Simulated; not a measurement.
# Lattice dynamics of BiTeBr (P3m1), part 2 of 2

Task: relax BiTeBr (P3m1), then find its harmonic phonons.

DFT PBEsol, scalar-relativistic, plane waves, PAW.

So far. Step 3 (Relaxing to small forces for the phonons): The largest force component left is 0.20 meV/Å and the pressure is 0.000 GPa, within the tolerances set. The cell now holds 34.44 Å³/atom. The relaxed cell has a = 4.262, c = 6.569 Å (conventional setting).

## Step 4: Zone-centre response

The zone centre is the only wavevector solved here; it holds the modes that light can see, as far as symmetry allows. No field response is asked.

File input.yaml:

```yaml
crystal:
  lattice:
    - [4.2616724568, 0.0, 0.0]
    - [-2.1308362284, 3.6907166102, 0.0]
    - [0.0, 0.0, 6.569085791]
  atoms:
    - { symbol: Bi, position: [0.0, 0.0, 0.0057285723] }
    - { symbol: Te, position: [0.3333333333, 0.6666666667, 0.2707526785] }
    - { symbol: Br, position: [0.6666666667, 0.3333333333, 0.7235187493] }
kpoints:
  mp_grid: { grid: [9, 9, 4] }
hamiltonian:
  xc: pbesol
scf:
  occupations: { method: fixed }
output:
  eigenvalues: true
phonons:
  method: dfpt
```

On the command line:

```bash
dft run input.yaml --threads 4 --pin off --max-ram 14336MiB --backend cpu --events-out ev --progress --plain --runs-dir out
```

Numbers of over 12 decimals in the logs are rounded to 6 here.

Output:

```text
[...]
Crystal: 3 atoms, lattice volume = 103.323 Å³
Basis set: ecut = 420 eV, 1971 PW (Γ), exchange–correlation on 60×60×90 points (8 copies of the dense FFT grid, shifted against one another)
Bands: 23, of which v1, the nominal top of the filled ones, is band 19 counted from 1 (18 counted from 0)
Symmetry: 6 space group operations
k-points: 95 of 324 (irreducible under 2 space group operations, time reversal used)
[...]
SCF iter   1: F=—  HF=-21881.404317 eV  |F-HF|=—  |Δ(HF+E_count)|=         —  Δρ=1.94e-3  dr2=6.70e-3  ethr=1.77e-3  ⟨swp⟩=5.0  Hψ=8752  notcnv=0  defer=154
[...]
SCF iter  10: F=-21881.401001 eV  HF=-21881.401001 eV  |F-HF|=0.00e0  |Δ(HF+E_count)|=  1.02e-10  Δρ=9.31e-8  dr2=1.17e-11  ethr=1.00e-12  ⟨swp⟩=10.6  Hψ=15098  notcnv=0
SCF 1 converged in 10 iterations: F = -21881.401001 eV  dr2 = 1.17e-11
[...]
DFPT response loops at Γ: preconditioner auto → Resta (q_TF=auto, 2.309 Å⁻¹)  ε∞=7.3 (no band partly filled); β = 1.00, the filter's whole step (`scf.mixing.beta` (0.50) is not read by the response loops at its default; to damp them type it under 1.00, their step now; it binds the ground state too); Broyden in place of MSR1
SCF converged after 10 iterations
Free energy (F): -21881.401001 eV
[...]
Internal energy: -21881.401001 eV  (E = F + TS)
E sigma→0 (E₀):  -21881.401001 eV
Fermi energy:    6.329636 eV
[...]
--- Band table (eV; the first three rows and the last of 95) ---
  k-point 0: bands = [... 15 lower, 4.3651, 5.4419, 5.6701, 5.6701, 7.9277, 8.7137, 8.7137, 12.6482]
  k-point 1: bands = [... 15 lower, 4.3512, 5.7330, 5.7330, 5.9047, 7.7201, 8.5815, 8.5815, 12.5691]
  k-point 2: bands = [... 15 lower, 4.3381, 5.7986, 5.7986, 6.3296, 7.4424, 8.4509, 8.4509, 12.2849]
  k-point 94: bands = [... 15 lower, 3.3438, 4.8479, 4.9652, 5.8839, 8.6810, 9.4608, 9.6907, 12.2203]
--- Phonons (Γ-DFPT): 6 representative perturbations + reference, on 95 of 324 k-points (Σ response iterations 18) ---
  k mesh reduced under 2 symmetry operations, with k and −k counted as one. Each operation leaves every solved perturbation unchanged. A smaller set is not used because it would not reduce the number of displacements times k-points to solve
  ASR residual: 1.026e-4 → 0.000e0 eV/Å²; symmetrization residual: 3.323e-5 eV/Å²
  ASR residual per site (eV/Å²): 9.64e-5 1.03e-4 2.96e-5
  Γ frequencies (cm⁻¹): 0.00 0.00 0.00 74.94 74.94 109.96 114.21 114.21 159.00
  non-analytic LO–TO correction: not included (Born effective charges unavailable; polar crystals: no LO–TO splitting at Γ)
```

Elapsed: 27 s, on 4 threads of Intel Xeon Platinum 8488C (Sapphire Rapids), shared host; peak memory 1.2 GiB; 1.7 min of CPU time.

Reading the cycles: dr2 is the Hartree energy of the density residual (eV), the measure of convergence; HF is the Harris–Foulkes estimate of the energy, which meets the free energy F at convergence.

This step gave:

```
sum-rule residual before enforcement                    : 1.03e-4 eV/Å²
point group                                             : 3m
highest optical mode at the zone centre (no LO-TO term) : 159 cm⁻¹
lowest optical zone-centre mode                         : 74.94 cm⁻¹
```

Without the LO-TO term. Patterns of degenerate modes are one choice out of their space. The modes at Γ (shares of kinetic energy by element, %):

```tsv
mode	frequency (cm⁻¹)	symmetry	Bi %	Te %	Br %
1	0.0	acoustic	50	31	19
2	0.0	acoustic	50	31	19
3	0.0	acoustic	50	31	19
4	74.9	E	29	0	70
5	74.9	E	29	0	70
6	110.0	A1	4	18	77
7	114.2	E	20	69	10
8	114.2	E	20	69	10
9	159.0	A1	45	51	3
```

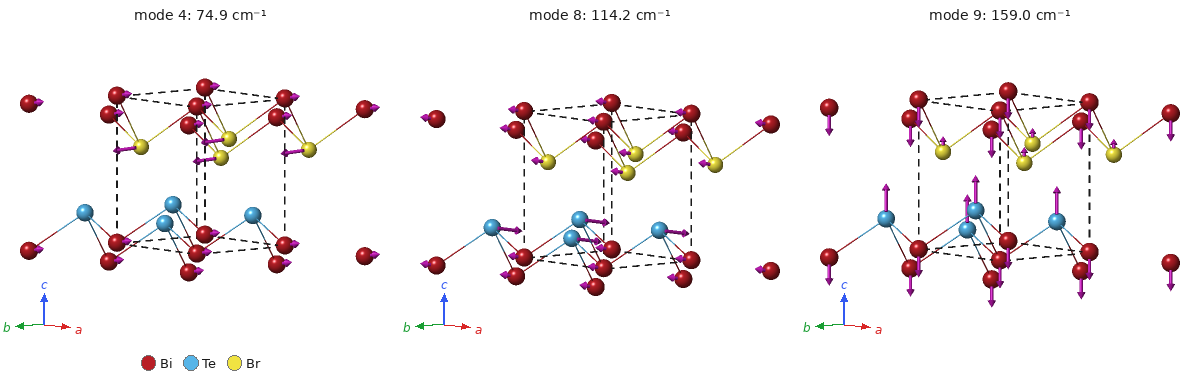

Displacement patterns of modes 4, 8 and 9 at Γ; arrows are exaggerated. Bonds to atoms that aren't drawn are left out. 2×2×1 cells are drawn. Some periodic images of atoms are drawn too.

Before it was imposed, the acoustic sum rule was missed by 1.0e-4 eV/Å². Small misses are needed for a sound result but don't prove that mesh and cutoff are converged. The lowest optical mode is real, 74.9 cm⁻¹.

## Step 5: Outcome

| Property | Result |
| --- | --- |
| space group after relaxation (within 0.01 Å) | P3m1 |
| volume per atom | 34.4 Å³ |
| gap on the k-mesh | 1.11 eV |
| highest optical mode at the zone centre (no LO-TO term) | 159 cm⁻¹ |
| lowest optical zone-centre mode | 74.9 cm⁻¹ |
| imaginary modes at Γ (the only wavevector solved) | none |

In words: The structure is stable against zone-centre distortions, since no mode there is imaginary; other wavevectors were not solved, so zone-boundary instabilities are untested. Without the field, the optical modes at Γ span 75 to 159 cm⁻¹. No dispersion was computed. Spin-orbit coupling is left out, which can matter for the heavy elements here. These are harmonic frequencies at zero temperature: anharmonic shifts, linewidths and thermal expansion are left out.

Computed beside measured:

| quantity | measured | PBEsol, PAW |
| --- | --- | --- |
| band gap (least gap) (eV) | 0.6 | 1.11 (+0.51 eV) |

Measured values from arxiv:1212.1552 (2012).

How well it matches: The band gap is off by +0.51 eV. An optical gap can lie under the band gap by the exciton's binding. Spin-orbit coupling, left out here, can change the gap with such heavy elements. Zero-point and thermal motion shift the measured gap.

[Logs are printed without paths, hosts, clocks, repeated set-up lines and the standing remarks that a program may print on its own settings, such as how far it seeks lower states.]

[Hosts, paths, dates, database ids (printed as entryN), source tags and the programs' standing remarks are cut or masked in the printed files.]
